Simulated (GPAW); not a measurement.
# The Rh L₃ edge of CaRhO₃ beside the emission into the same level

CaRhO₃ (space group Cmcm, No. 63), with a = 3.113 Å, b = 9.802 Å and c = 7.298 Å. Nearest to the absorbing atom are six O at 1.97 to 2.03 Å. The Rh L₃ edge was computed with LDA in GPAW, from dipole transitions into the empty bands. The core level stays filled, so the final states are those of the ground state. The lines are broadened by a Gaussian of 2.13 eV full width that widens to 3.5 eV at 25 eV.

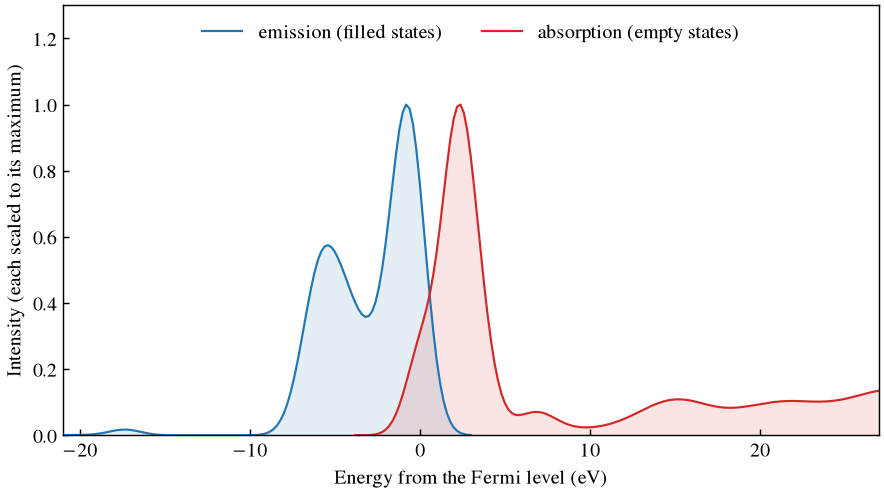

The emission is strongest 0.8 eV below the Fermi level, the absorption 2.3 eV above it. There is no gap on the mesh used, so the filled and empty parts meet. Both parts show the d and s character at the Rh atom: emission that of the filled bands, absorption that of the empty ones. Such bands belong to the neighbours as well. The L₂ edge, which follows at higher energy, isn't included. The missing core hole would change the absorption, in the first few eV most of all. The cell is a computed one, so distances may differ a little from measured ones.

What the underlying runs cost (GPAW, LDA, CaRhO3, 10 atoms, cutoff 500 eV), all on 4 MPI ranks of Arm Neoverse V2, shared host:

| run | k-mesh | spectrum's k-mesh | empty bands | wall time |
| --- | --- | --- | --- | --- |
| SCF | 8×8×4 | – | – | 100 s |
| core-level spectrum | 11×11×5 | 9×9×4 | 79 | 6.4 min |
